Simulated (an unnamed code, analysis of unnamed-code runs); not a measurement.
## V_O (F centre) (0) in a 72-atom cell of SiO2 (P3_121)

One charge state (0) of a vacancy in SiO2 (P3_121), run in a cell of 72 host atoms with 1 O taken out.

Method: plane-wave PAW DFT, LDA; relaxation and single points of a defect supercell, in the unnamed code.

## (1) Starting point

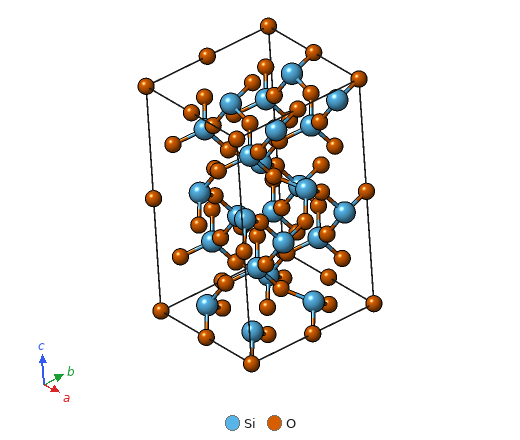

Start, viewed from a free direction; silicon blue, oxygen orange. Bonds to atoms that aren't drawn are left out. Some periodic images of atoms are drawn too.

The cell holds 71 atoms: 24 Si and 47 O. Cell: a = 9.736 Å, b = 9.736 Å, c = 10.733 Å, α = 90.0°, β = 90.0°, γ = 120.0°. It derives from SiO2 (space group P3_121). Nearest the centre at fractional (0.294, 0.432, 0.556): Si12 at 1.61 Å, Si27 at 1.61 Å, O30 at 2.61 Å, O13 at 2.61 Å, O6 at 2.62 Å, O31 at 2.63 Å, O17 at 2.65 Å, O7 at 2.65 Å.

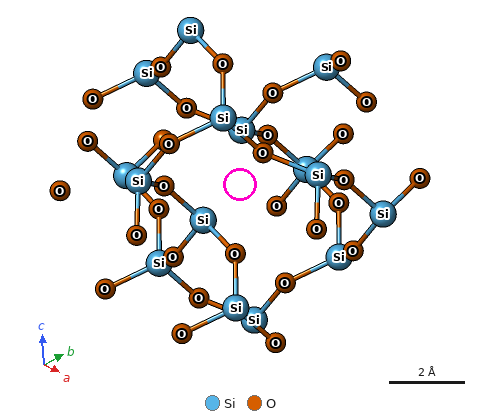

The atoms within 5 Å of the centre. A ring marks the centre wherever it is empty. Bonds to atoms that aren't drawn are left out.

As a file:

```xyz
71
Lattice="9.7358 0.0000 0.0000 -4.8679 8.4314 0.0000 0.0000 0.0000 10.7330" Properties=species:S:1:pos:R:3 pbc="T T T"
Si    2.2631    0.0000    1.7888
Si   -1.1316    1.9599    3.5777
Si    1.3024    2.2558    0.0000
O     1.3305    1.1629    1.1859
O     3.1955    0.5708    2.9747
O     2.7758    2.4820    4.7635
O     0.3419    1.7337    4.1806
O    -1.1034    3.0528    2.3918
O     0.7616    3.6449    0.6029
Si    2.2631    0.0000    7.1553
Si   -1.1316    1.9599    8.9441
Si    1.3024    2.2558    5.3665
O     1.3305    1.1629    6.5524
O     3.1955    0.5708    8.3412
O     2.7758    2.4820   10.1300
O     0.3419    1.7337    9.5471
O    -1.1034    3.0528    7.7582
Si   -0.1708    4.2157    1.7888
Si   -3.5655    6.1756    3.5777
Si   -1.1316    6.4715    0.0000
O    -1.1034    5.3786    1.1859
O     0.7616    4.7865    2.9747
O     0.3419    6.6977    4.7635
O    -2.0921    5.9494    4.1806
O    -3.5374    7.2685    2.3918
O    -1.6724    7.8606    0.6029
Si   -0.1708    4.2157    7.1553
Si   -3.5655    6.1756    8.9441
Si   -1.1316    6.4715    5.3665
O    -1.1034    5.3786    6.5524
O     0.7616    4.7865    8.3412
O     0.3419    6.6977   10.1300
O    -2.0921    5.9494    9.5471
O    -3.5374    7.2685    7.7582
O    -1.6724    7.8606    5.9694
Si    7.1310    0.0000    1.7888
Si    3.7363    1.9599    3.5777
Si    6.1703    2.2558    0.0000
O     6.1984    1.1629    1.1859
O     8.0634    0.5708    2.9747
O     7.6437    2.4820    4.7635
O     5.2097    1.7337    4.1806
O     3.7644    3.0528    2.3918
O     5.6295    3.6449    0.6029
Si    7.1310    0.0000    7.1553
Si    3.7363    1.9599    8.9441
Si    6.1703    2.2558    5.3665
O     6.1984    1.1629    6.5524
O     8.0634    0.5708    8.3412
O     7.6437    2.4820   10.1300
O     5.2097    1.7337    9.5471
O     3.7644    3.0528    7.7582
O     5.6295    3.6449    5.9694
Si    4.6971    4.2157    1.7888
Si    1.3024    6.1756    3.5777
Si    3.7363    6.4715    0.0000
O     3.7644    5.3786    1.1859
O     5.6295    4.7865    2.9747
O     5.2097    6.6977    4.7635
O     2.7758    5.9494    4.1806
O     1.3305    7.2685    2.3918
O     3.1955    7.8606    0.6029
Si    4.6971    4.2157    7.1553
Si    1.3024    6.1756    8.9441
Si    3.7363    6.4715    5.3665
O     3.7644    5.3786    6.5524
O     5.6295    4.7865    8.3412
O     5.2097    6.6977   10.1300
O     2.7758    5.9494    9.5471
O     1.3305    7.2685    7.7582
O     3.1955    7.8606    5.9694
```

Screening for the image-charge correction: ε∞ = (2.48, 2.48, 2.52), ε0 = (4.62, 4.62, 4.84), from a response run on this crystal (DFPT, PBEsol) at that run's own cell.

The cell's shortest repeat is 9.7 Å.

## (2) Geometry, LDA

Each atom starts 0.05 Å or so off its site in a random direction. Forces are taken at the zone centre alone.

Input file q0.relax_smeared/input.yaml:

```yaml
crystal:
  lattice:
    - [4.86787855, 0.0, 0.0]
    - [-2.43393927, 4.21570649, 0.0]
    - [0.0, 0.0, 5.36648078]
  atoms:
    - { symbol: Si, position: [0.46491166, 0.0, 0.33333333] }
    - { symbol: Si, position: [0.0, 0.46491166, 0.66666667] }
    - { symbol: Si, position: [0.53508834, 0.53508834, 0.0] }
    - { symbol: O, position: [0.41124689, 0.27585145, 0.22098078] }
    - { symbol: O, position: [0.72414855, 0.13539543, 0.55431411] }
    - { symbol: O, position: [0.86460457, 0.58875311, 0.88764744] }
    - { symbol: O, position: [0.27585145, 0.41124689, 0.77901922] }
    - { symbol: O, position: [0.13539543, 0.72414855, 0.44568589] }
    - { symbol: O, position: [0.58875311, 0.86460457, 0.11235256] }
  supercell: [2, 2, 2]
  defects: [{ vacancy: 17 }]
basis:
  ecutwfc: 420
  xc_grid: 2
hamiltonian:
  xc: lda
kpoints:
  mp_grid: { grid: [1, 1, 1] }
scf:
  occupations: { method: fermi_dirac, width: 0.01 }
  max_iter: 100
output:
  forces: true
  charged_corrections: { epsilon: [2.48, 2.48, 2.52], static_epsilon: [4.62, 4.62, 4.84] }
relax:
  f_tol: 0.01
  max_steps: 80
  random_displacement: { amplitude: 0.05, seed: 4898 }
checkpoint:
  write: "../q0.relax_smeared.run"
  compress: false
  write_wavefunctions: true
  write_every: 100000
```

Run with:

```sh
dft run input.yaml --threads 8 --pin off --max-ram 14131MiB --backend cpu --events-out ev --progress --plain --runs-dir out
```

Numbers of over 12 decimals in the logs are rounded to 6 here.

What it wrote:

```text
[... repeated set-up lines and file paths are left out, and long positions are rounded to six places ...]
Engine: dft, aarch64-unknown-linux-gnu
Pseudopotentials: kind: paw
Pseudopotential: Si, paw, valence charge 4, recommended cutoff 420 eV (normal), Si.paw
Pseudopotential: O, paw, valence charge 6, recommended cutoff 420 eV (normal), O.paw
Functional definition: SPW92
  exchange = slater_x
  correlation = pw_c
Crystal: 71 atoms, lattice volume = 881.028 Å³
Basis set: ecut = 420 eV, 17231 PW (Γ), exchange–correlation on 144×144×144 points (8 copies of the dense FFT grid, shifted against one another)
Bands: 260, of which v1, the nominal top of the filled ones, is band 189 counted from 1 (188 counted from 0)
Symmetry: 1 space group operations
k-points: 1
Non-local potential: Si, projectors of the file, l = 0: 2, l = 1: 2, l = 2: 2
Non-local potential: O, projectors of the file, l = 0: 2, l = 1: 2, l = 2: 1
PAW form: soft (Blöchl's): semilocal exchange-correlation on the pseudo side does not see the compensation charge
PAW frozen core: Si, regenerated for the run's functional, and the local potential with it (the file was generated under x = pbe(κ = 0.804, μ = 0.219515), c = pbe(β = 0.066725))
PAW frozen core: O, regenerated for the run's functional, and the local potential with it (the file was generated under x = pbe(κ = 0.804, μ = 0.219515), c = pbe(β = 0.066725))
PAW one-centre angular grid: Si, 110 points (default); XC on 64 Gauss nodes
PAW one-centre angular grid: O, 110 points (default); XC on 64 Gauss nodes
Initial density: superposition of atomic densities (neutral atoms: chi_scale 0, normalization atom), corrected by the library's trained network
Initial wavefunctions: pseudopotential atomic-orbital guess
Functional: x = slater, c = lda
SCF iter   1: F=—  HF=-40784.019714 eV  |F-HF|=—  |Δ(HF+E_count)|=         —  Δρ=1.38e-2  dr2=1.53e0  ethr=1.77e-3  ⟨swp⟩=8.0  Hψ=1356  notcnv=0  defer=4
preconditioner: auto → Resta (q_TF=auto, 2.369 Å⁻¹)  ε∞=3.2  [insulator: Δε(μ)=3.999 eV  Ē_g=16.424 eV  σ=0.010 eV  W_gap=1.00  n_scr=212 (ndim 8)  ℏωp=24.3 eV  f_vac=0.096  D(μ)=0.00/eV (n_scr^D=0)  ε∞_Penn≈3.2]
SCF iter   2: F=—  HF=-40783.584263 eV  |F-HF|=—  |Δ(HF+E_count)|=   4.35e-1  Δρ=3.69e-3  dr2=5.05e-2  ethr=4.04e-4  ⟨swp⟩=2.0  Hψ=445  notcnv=0  defer=67
SCF iter   3: F=—  HF=-40783.572713 eV  |F-HF|=—  |Δ(HF+E_count)|=   1.15e-2  Δρ=1.75e-3  dr2=1.82e-2  ethr=1.34e-5  ⟨swp⟩=3.0  Hψ=341  notcnv=0  defer=67
SCF iter   4: F=—  HF=-40783.568006 eV  |F-HF|=—  |Δ(HF+E_count)|=   4.71e-3  Δρ=3.09e-4  dr2=7.62e-4  ethr=4.81e-6  ⟨swp⟩=3.0  Hψ=378  notcnv=0  defer=67
SCF iter   5: F=—  HF=-40783.568267 eV  |F-HF|=—  |Δ(HF+E_count)|=   2.61e-4  Δρ=1.60e-4  dr2=1.92e-4  ethr=2.02e-7  ⟨swp⟩=2.0  Hψ=444  notcnv=0  defer=67
SCF iter   6: F=—  HF=-40783.568267 eV  |F-HF|=—  |Δ(HF+E_count)|=   4.94e-7  Δρ=5.63e-5  dr2=2.64e-5  ethr=5.07e-8  ⟨swp⟩=3.0  Hψ=377  notcnv=0  defer=67
SCF iter   7: F=-40783.568267 eV  HF=-40783.568268 eV  |F-HF|=1.24e-6  |Δ(HF+E_count)|=   1.38e-6  Δρ=1.76e-5  dr2=2.39e-6  ethr=6.61e-10  ⟨swp⟩=3.0  Hψ=967  notcnv=0
SCF 1 converged in 7 iterations: F = -40783.568267 eV  dr2 = 2.39e-6
  greatest PAW one-centre occupation: 0.864 electrons in one spin orbital (limit 2), on the O atom at site 5 (counted from 0), in its partial waves of l = 0
relax step   1: F+E_penalty+E_count = -40783.56826691 eV  Δ(F+E_penalty+E_count) = +0.000e0 eV  max|allowed force component| = 4.474e0 eV/Å  Δτ_max = 0.0000 Å  (7 SCF iters, dr2 threshold 2.50e-6 eV, accepted)
[... the SCF cycles and remarks between the steps are left out from here to the last step ...]
relax step   2: F+E_penalty+E_count = -40785.72428310 eV  Δ(F+E_penalty+E_count) = -2.156e0 eV  max|allowed force component| = 2.591e0 eV/Å  Δτ_max = 0.1710 Å  (6 SCF iters, dr2 threshold 1.00e-4 eV, accepted)
relax step   3: F+E_penalty+E_count = -40786.87951908 eV  Δ(F+E_penalty+E_count) = -1.155e0 eV  max|allowed force component| = 1.466e0 eV/Å  Δτ_max = 0.1949 Å  (6 SCF iters, dr2 threshold 1.00e-4 eV, accepted)
relax step   4: F+E_penalty+E_count = -40787.17581448 eV  Δ(F+E_penalty+E_count) = -2.963e-1 eV  max|allowed force component| = 4.323e-1 eV/Å  Δτ_max = 0.2000 Å  (6 SCF iters, dr2 threshold 1.00e-4 eV, accepted)
relax step   5: F+E_penalty+E_count = -40787.21221727 eV  Δ(F+E_penalty+E_count) = -3.640e-2 eV  max|allowed force component| = 1.154e-1 eV/Å  Δτ_max = 0.0915 Å  (6 SCF iters, dr2 threshold 1.62e-5 eV, accepted)
relax step   6: F+E_penalty+E_count = -40787.21645408 eV  Δ(F+E_penalty+E_count) = -4.237e-3 eV  max|allowed force component| = 6.387e-2 eV/Å  Δτ_max = 0.0538 Å  (7 SCF iters, dr2 threshold 9.48e-7 eV, accepted)
relax step   7: F+E_penalty+E_count = -40787.21741878 eV  Δ(F+E_penalty+E_count) = -9.647e-4 eV  max|allowed force component| = 1.560e-2 eV/Å  Δτ_max = 0.0120 Å  (6 SCF iters, dr2 threshold 2.91e-7 eV, accepted)
SCF iter   1: F=—  HF=-40787.217351 eV  |F-HF|=—  |Δ(HF+E_count)|=         —  Δρ=2.65e-4  dr2=3.67e-4  ethr=1.01e-6  ⟨swp⟩=5.0  Hψ=624  notcnv=0  defer=62
SCF iter   2: F=—  HF=-40787.217258 eV  |F-HF|=—  |Δ(HF+E_count)|=   9.27e-5  Δρ=1.42e-4  dr2=1.05e-4  ethr=9.72e-8  ⟨swp⟩=1.0  Hψ=299  notcnv=0  defer=62
SCF iter   3: F=—  HF=-40787.217205 eV  |F-HF|=—  |Δ(HF+E_count)|=   5.25e-5  Δρ=2.89e-5  dr2=4.70e-6  ethr=2.78e-8  ⟨swp⟩=2.0  Hψ=352  notcnv=0  defer=62
SCF iter   4: F=—  HF=-40787.217481 eV  |F-HF|=—  |Δ(HF+E_count)|=   2.75e-4  Δρ=9.21e-6  dr2=4.49e-7  ethr=1.24e-9  ⟨swp⟩=2.0  Hψ=381  notcnv=0  defer=62
SCF iter   5: F=-40787.217481 eV  HF=-40787.217481 eV  |F-HF|=1.27e-8  |Δ(HF+E_count)|=   1.16e-8  Δρ=2.20e-6  dr2=4.05e-8  ethr=2.65e-11  ⟨swp⟩=5.0  Hψ=784  notcnv=0
SCF 8 converged in 5 iterations: F = -40787.217481 eV  dr2 = 4.05e-8
relax step   8: F+E_penalty+E_count = -40787.21748079 eV  Δ(F+E_penalty+E_count) = -6.201e-5 eV  max|allowed force component| = 4.475e-3 eV/Å  Δτ_max = 0.0037 Å  (5 SCF iters, accepted)
NSCF: frozen V_eff on 1 k-points
the band table was solved once a step of the walk had ended and its energy, with any forces and stress, was formed, with the checks that follow a solve (1223 applications of the Hamiltonian). They found nothing against the state; [...]
SCF converged after 5 iterations
Free energy (F): -40787.217481 eV
Harris-Foulkes:  -40787.217481 eV  (|F-HF|=1.27e-8)
Internal energy: -40787.217481 eV  (E = F + TS)
E sigma→0 (E₀):  -40787.217481 eV
Fermi energy:    5.583520 eV
--- Per-component energies (eV) ---
  E_band       = -1642.528855
  E_kinetic    = 9436.589522
  E_local      = -22919.575096  (includes V_loc(G=0)·N_el)
  E_nonlocal   = 2964.568416
  E_hartree    = 8147.138070
  E_xc         = -4748.769531
  E_vxc        = -5549.062868  (∫ρ·V_xc dr)
  E_paw        = -18644.307733  (= ΣΔE_a)
  E_vpaw       = -1869.441851  (= ΣTr[D̂ρ^β])
  E_aug_tail   = 0.124659  (compensation charges beyond the density's cutoff)
  E_ewald      = -15029.565035
  E_core_change = 6.579247  (= ΣΔE_core)
  E_smearing   = -0.000000  (= −TS)
  E_closure    = 0.000000  (closes the sum)
  Σ components = -40787.217481   (vs F -40787.217481, Δ=0.00e0)
--- Forces (eV/Å), atoms counted from 1 ---
  atom   1  Si    -0.00116997     0.00102758     0.00109884
  atom   2  Si     0.00051192     0.00001210     0.00041857
  [... 3 atoms left out ...]
  atom   6  O     -0.00120801     0.00035724     0.00093911
  atom   7  O     -0.00137351     0.00061896    -0.00046476
  [... 4 atoms left out ...]
  atom  12  Si     0.00426755    -0.00355726    -0.00185119
  atom  13  O     -0.00086431    -0.00044217    -0.00072663
  [... 3 atoms left out ...]
  atom  17  O      0.00085951     0.00053047    -0.00106320
  [... 4 atoms left out ...]
  atom  22  O     -0.00049973     0.00008614     0.00030741
  [... 4 atoms left out ...]
  atom  27  Si    -0.00377385     0.00447461     0.00229688
  [... 2 atoms left out ...]
  atom  30  O      0.00074902    -0.00203996     0.00006147
  atom  31  O      0.00058481     0.00007411     0.00103894
  [... 9 atoms left out ...]
  atom  41  O      0.00028782    -0.00040217     0.00003843
  [... 30 atoms left out ...]
  max |Σ_I F_I| component: 3.79e-5 eV/Å
--- Band table (eV) ---
  k-point 0: bands = ["-16.8166", "-16.3643", "-16.3396", "-16.3009", [... 252 left out ...] "13.9267", "14.0039", "14.0750", "14.1082"]
--- Relaxed structure (8 steps of the walk, 8 accepted, 0 SCFs on fresh bases) ---
  F+E_penalty+E_count = -40787.21748079 eV   max|allowed force component| = 4.475e-3 eV/Å
  atoms:
    - { symbol: Si, position: [0.232808, -0.002446, 0.168262] }
    - { symbol: Si, position: [-0.001337, 0.237239, 0.337318] }
    [... 3 atoms left out ...]
    - { symbol: O, position: [0.430228, 0.317990, 0.445760] }
    - { symbol: O, position: [0.135416, 0.220871, 0.406789] }
    [... 4 atoms left out ...]
    - { symbol: Si, position: [0.267503, 0.281093, 0.516969] }
    - { symbol: O, position: [0.215819, 0.130866, 0.608353] }
    [... 3 atoms left out ...]
    - { symbol: O, position: [0.075456, 0.355332, 0.716555] }
    [... 4 atoms left out ...]
    - { symbol: O, position: [0.368338, 0.572823, 0.276326] }
    [... 4 atoms left out ...]
    - { symbol: Si, position: [0.245978, 0.468195, 0.650356] }
    [... 2 atoms left out ...]
    - { symbol: O, position: [0.227190, 0.603825, 0.579404] }
    - { symbol: O, position: [0.376060, 0.553905, 0.761438] }
    [... 9 atoms left out ...]
    - { symbol: O, position: [0.919406, 0.296918, 0.438921] }
    [... 30 atoms left out ...]
```

The job ended after 20 s (8 threads of Arm Neoverse V2, shared host; peak memory 0.96 GiB).

Relaxation path:

```
step  energy less that of the first step (eV)  largest force component (eV/Å)
   1                                   0.0000                          4.4738
   2                                  -2.1560                          2.5915
   3                                  -3.3113                          1.4661
   4                                  -3.6075                          0.4323
   5                                  -3.6439                          0.1154
   6                                  -3.6482                          0.0639
   7                                  -3.6492                          0.0156
   8                                  -3.6492                          0.0045
```

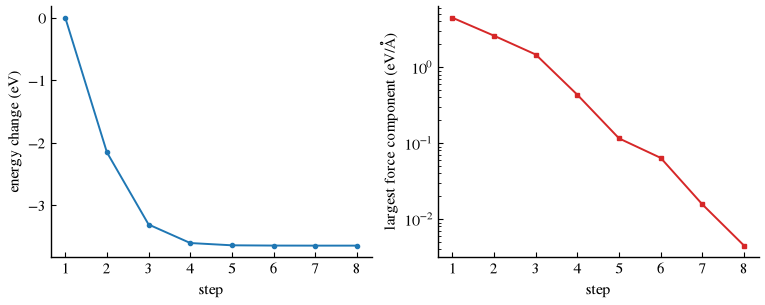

Energy and largest force along the relaxation.

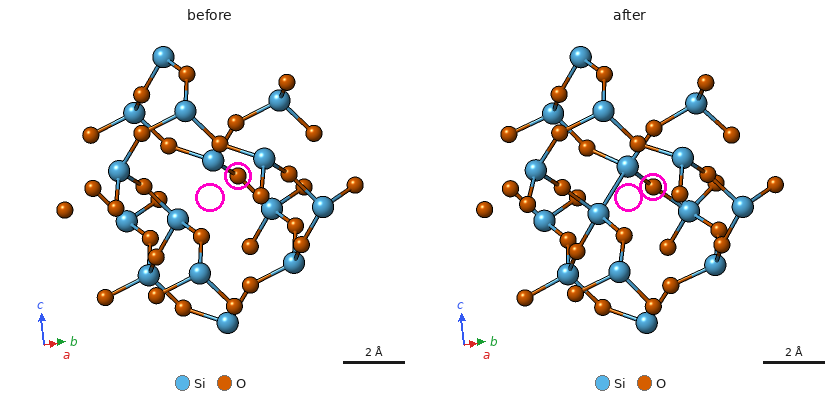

Before and after: the atoms that start within 5 Å of the centre. O30, which moves most, is ringed if it is among them. A ring with no atom in it marks the empty centre. Bonds to atoms that aren't drawn are left out.

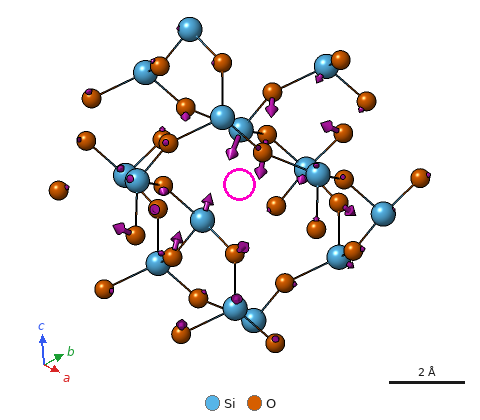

Displacements in the relaxation from the typed sites near the centre, exaggerated, the mean shift taken out; the longest in the cell stands for 0.57 Å. A ring marks the centre wherever it is empty. Bonds to atoms that aren't drawn are left out.

The atoms that moved most (Å, from the sites as typed, ahead of the random displacement, the mean shift of all atoms taken out):

```
atom      dx      dy      dz  length
 O30   0.371  -0.286  -0.332   0.574
Si27   0.281  -0.266  -0.173   0.424
 O35   0.054  -0.244   0.157   0.296
 O31   0.198  -0.115  -0.167   0.283
  O7  -0.104   0.130   0.187   0.251
  O6  -0.140   0.201   0.023   0.246
Si12  -0.072   0.116   0.184   0.229
 O23  -0.006   0.151  -0.144   0.209
```

The largest force component ends at 0.0045 eV/Å, within the tolerance of 0.01 eV/Å. The energy fell by 3.65 eV, counted from the randomly displaced start.

The atoms nearest to the centre after the run:

```
atom  distance (Å)
Si27         1.237
Si12         1.424
 O30         2.091
  O6         2.422
 O31         2.438
  O7         2.453
 O17         2.544
 O13         2.696
```

Among the atoms that came to bonding distance: Si12–Si27 2.41 Å (from 3.04).

(Continued in part 2 of 2.)

[Logs are printed without paths, hosts, clocks, repeated set-up lines and the standing remarks that a program may print on its own settings, such as how far it seeks lower states.]

[Hosts, paths, dates, database ids (printed as entryN), source tags and the programs' standing remarks are cut or masked in the printed files.]

[A defect's name tells the site on which it was built; relaxed atoms can leave that site.]

[For some hosts the program warned that the k-mesh of the response run may be too coarse for force constants and the static dielectric constant; such warnings are not shown here.]
